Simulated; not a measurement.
**ZnHSCl: geometry relaxation**

System: ZnHSCl.
Method: RKS PBE0-D4/def2-TZVP.

The geometry: PBE-D4/def2-SVP start. Figures and captions count atoms from 1; the log counts them from 0 in places.

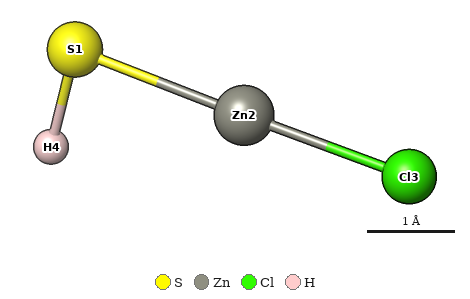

*The starting structure (ball-and-stick view, seen at a tilt; atoms are numbered from 1 in the order of the input). Sticks mark near contacts.*

### Input
```yaml
crystal:
  periodic: [false, false, false]
  atoms:
    - {symbol: S, position_ang: [-0.529943, 1.248072, -0.896881]}
    - {symbol: Zn, position_ang: [-0.030061, -0.671002, -0.009209]}
    - {symbol: Cl, position_ang: [0.433991, -2.554128, 0.829215]}
    - {symbol: H, position_ang: [0.181513, 1.916658, 0.056575]}
basis:
  gaussian: {orbitals: def2-TZVP}
hamiltonian: {xc: pbe0, dispersion: d4}
relax: {f_tol: 0.005, max_steps: 150}
```

Run on 4 threads of Arm Neoverse V2, 23 GiB of memory available, shared host.

Run as:
```bash
dft run in.yaml --threads 4 --pin off --events-out ev --progress --plain --max-ram 10444MiB
```

### Log
```
Functional definition: PBE0
  name "PBE0"
  cite "Adamo & Barone, J. Chem. Phys. 110, 6158 (1999) doi:10.1063/1.478522"
  cite "Perdew, Burke & Ernzerhof, Phys. Rev. Lett. 77, 3865 (1996) doi:10.1103/PhysRevLett.77.3865"
  parent pbe
  parameter a = 0.25
  parameter kappa = 0.804
  parameter beta = 0.06672455060314922
  exchange = (1 - a)*pbe_x(kappa = kappa, mu = beta*pi^2/3) + a*exact_x
  correlation = pbe_c(beta = beta)
1124 factors; their error is unknown
mean field evaluation 1: about -71780.0699 eV, gradient 4.1e1 eV
mean field evaluation 2: about -71775.8464 eV, gradient 8.1e1 eV
mean field evaluation 4: about -71782.6496 eV, gradient 1.8e0 eV
mean field evaluation 8: about -71782.6527 eV, gradient 1.2e-2 eV
mean field evaluation 16: about -71782.7954 eV, gradient 5.3e-5 eV
mean field -71782.79536610 eV, -2637.9690735780 hartree, gradient 5.3e-5 eV, S^2 0.000000; 0 other end points of the search recorded, 0 dependent functions left out
the calculation of the forces begins
reference -71782.79539423 eV, -2637.9690746117 hartree; 32, 32 occupied and 96, 96 virtual orbitals, 1124 factors
relax step   1: F+E_penalty+E_count = -71782.86579797 eV  Δ(F+E_penalty+E_count) = +0.000e0 eV  max|allowed force component| = 4.646e-1 eV/Å  Δτ_max = 0.0000 Å  (25 SCF iters, accepted)
these checks for a lower state are left out or cut short: starts, cluster_reference, orbital_swaps, neighbouring_geometries, increment
1124 factors; their error is unknown
mean field -71782.80390656 eV, -2637.9693874341 hartree, gradient 1.8e-5 eV, S^2 0.000000; 0 other end points of the search recorded, 0 dependent functions left out
the calculation of the forces begins
reference -71782.80393465 eV, -2637.9693884665 hartree; 32, 32 occupied and 96, 96 virtual orbitals, 1124 factors
relax step   2: F+E_penalty+E_count = -71782.87467655 eV  Δ(F+E_penalty+E_count) = -8.879e-3 eV  max|allowed force component| = 1.593e-1 eV/Å  Δτ_max = 0.0173 Å  (28 SCF iters, accepted)
these checks for a lower state are left out or cut short: starts, cluster_reference, orbital_swaps, neighbouring_geometries, increment
1124 factors; their error is unknown
mean field -71782.80466620 eV, -2637.9694153501 hartree, gradient 1.7e-5 eV, S^2 0.000000; 0 other end points of the search recorded, 0 dependent functions left out
the calculation of the forces begins
reference -71782.80469429 eV, -2637.9694163825 hartree; 32, 32 occupied and 96, 96 virtual orbitals, 1124 factors
relax step   3: F+E_penalty+E_count = -71782.87565497 eV  Δ(F+E_penalty+E_count) = -9.784e-4 eV  max|allowed force component| = 3.440e-2 eV/Å  Δτ_max = 0.0185 Å  (28 SCF iters, accepted)
these checks for a lower state are left out or cut short: starts, cluster_reference, orbital_swaps, neighbouring_geometries, increment
1124 factors; their error is unknown
mean field evaluation 32: about -71782.6631 eV, gradient 2.9e-3 eV
mean field -71782.80398953 eV, -2637.9693904832 hartree, gradient 1.6e-5 eV, S^2 0.000000; 0 other end points of the search recorded, 0 dependent functions left out
the calculation of the forces begins
reference -71782.80401760 eV, -2637.9693915145 hartree; 32, 32 occupied and 96, 96 virtual orbitals, 1124 factors
relax step   4: F+E_penalty+E_count = -71782.87495609 eV  Δ(F+E_penalty+E_count) = +6.989e-4 eV  max|allowed force component| = 7.785e-2 eV/Å  Δτ_max = 0.0229 Å  (28 SCF iters, rejected (line search))
these checks for a lower state are left out or cut short: starts, cluster_reference, orbital_swaps, neighbouring_geometries, increment
1124 factors; their error is unknown
mean field -71782.80492248 eV, -2637.9694247684 hartree, gradient 1.7e-5 eV, S^2 0.000000; 0 other end points of the search recorded, 0 dependent functions left out
the calculation of the forces begins
reference -71782.80495057 eV, -2637.9694258006 hartree; 32, 32 occupied and 96, 96 virtual orbitals, 1124 factors
relax step   5: F+E_penalty+E_count = -71782.87584965 eV  Δ(F+E_penalty+E_count) = -1.947e-4 eV  max|allowed force component| = 3.640e-3 eV/Å  Δτ_max = 0.0098 Å  (28 SCF iters, accepted)
```

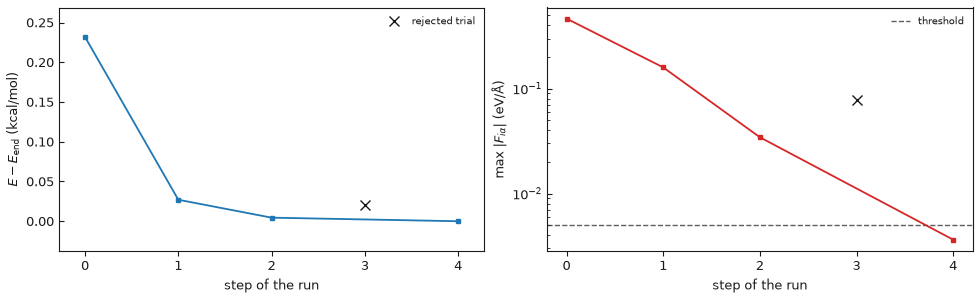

*Progress of the relaxation, step by step (the first geometry is step 0 here and step 1 in the log).*

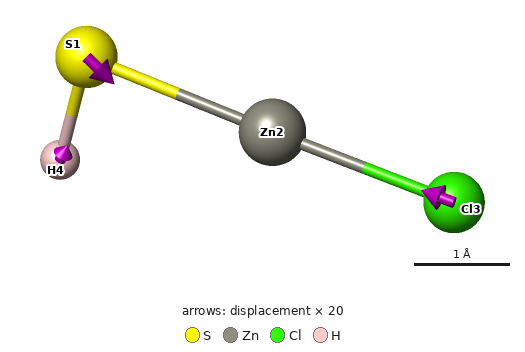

*The starting structure with the displacements as pink arrows, magnified 20 times (ball-and-stick view, seen at a tilt). The two geometries are laid on each other by the best rigid fit.*

The atom that moves furthest after the best rigid fit is S1 (0.021 Å). Largest moves by element: S 0.021 Å, Cl 0.019 Å, H 0.011 Å, Zn 0.002 Å. Distances before and after: S1–Zn2 2.173 → 2.153 Å, S1–H4 1.365 → 1.345 Å, Zn2–Cl3 2.113 → 2.095 Å. Over 4 geometry steps the energy falls by 0.23 kcal/mol. The largest force component goes from 0.46 to 0.0036 eV/Å. The line search rejected the trial step at point 3 (counted from 0) and went back. (Atoms are counted from 1 in the order of the input.)

```
1124 factors; their error is unknown
mean field -71782.80492248 eV, -2637.9694247684 hartree, gradient 1.6e-5 eV, S^2 0.000000; 1 other end points of the search recorded, 0 dependent functions left out
the calculation of the forces begins
reference -71782.80495057 eV, -2637.9694258006 hartree; 32, 32 occupied and 96, 96 virtual orbitals, 1124 factors
Total energy: -71782.87587774 eV, -2637.9720323261 hartree
Atom 0 at    -0.520342     1.236021    -0.882898 Å, force     0.000425    -0.002952     0.000861 eV/Å
Atom 1 at    -0.030697    -0.669042    -0.008570 Å, force    -0.000784     0.003640    -0.001418 eV/Å
Atom 2 at     0.430132    -2.537068     0.821261 Å, force     0.000218    -0.002113     0.000487 eV/Å
Atom 3 at     0.176408     1.909689     0.049907 Å, force     0.000141     0.001426     0.000070 eV/Å
Dipole moment:     0.037583     0.249947     0.030650 e Å
```

### Trajectory as extended XYZ (Å, eV, eV/Å), 5 frames, from step=1 to step=5
```
4
Properties=species:S:1:pos:R:3:forces:R:3 step=1 energy=-71782.86580
S    -0.5299    1.2481   -0.8969    0.3263  -0.0114   0.4646
Zn   -0.0301   -0.6710   -0.0092   -0.0177  -0.0076  -0.0206
Cl    0.4340   -2.5541    0.8292   -0.0540   0.2345  -0.1006
H     0.1815    1.9167    0.0566   -0.2546  -0.2155  -0.3434
4
Properties=species:S:1:pos:R:3:forces:R:3 step=2 energy=-71782.87468
S    -0.5222    1.2377   -0.8853    0.1144   0.0315   0.1593
Zn   -0.0310   -0.6729   -0.0097    0.0005   0.0204   0.0010
Cl    0.4311   -2.5439    0.8238   -0.0151   0.0574  -0.0280
H     0.1777    1.9187    0.0509   -0.0998  -0.1093  -0.1323
4
Properties=species:S:1:pos:R:3:forces:R:3 step=3 energy=-71782.87565
S    -0.5218    1.2371   -0.8849   -0.0051  -0.0102  -0.0067
Zn   -0.0306   -0.6655   -0.0092   -0.0094  -0.0108  -0.0116
Cl    0.4304   -2.5322    0.8214    0.0048  -0.0135   0.0078
H     0.1775    1.9002    0.0524    0.0096   0.0344   0.0106
4
Properties=species:S:1:pos:R:3:forces:R:3 step=4 energy=-71782.87496 accepted=F
S    -0.5184    1.2383   -0.8816   -0.0230   0.0669  -0.0367
Zn   -0.0447   -0.6735   -0.0255    0.0534  -0.0743   0.0778
Cl    0.4376   -2.5280    0.8298   -0.0225   0.0297  -0.0321
H     0.1809    1.9028    0.0570   -0.0078  -0.0223  -0.0090
4
Properties=species:S:1:pos:R:3:forces:R:3 step=5 energy=-71782.87585
S    -0.5203    1.2360   -0.8829    0.0004  -0.0030   0.0009
Zn   -0.0307   -0.6690   -0.0086   -0.0008   0.0036  -0.0014
Cl    0.4301   -2.5371    0.8213    0.0002  -0.0021   0.0005
H     0.1764    1.9097    0.0499    0.0001   0.0014   0.0001
```

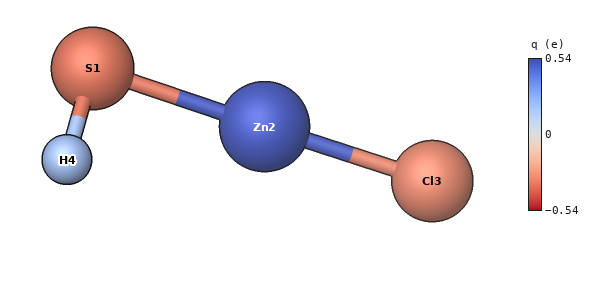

*Mulliken charges, as the colour of each atom (ball-and-stick view, seen at a tilt; atoms are numbered from 1 in the order of the input).*

By element: S −0.36, Zn +0.52, Cl −0.33 and H +0.17 e.

### Results in brief

- outcome: converged
- total energy: −71782.8759 eV
- mean-field energy: −71782.8050 eV
- dispersion energy: −0.0709 eV
- SCF solution under orbital rotations: stable
- largest force (length of the vector) at the end: 0.004 eV/Å
- dipole moment: 1.22 D
- wall time: 7 s (CPU time 25 s)
- peak memory: 0.3 GiB
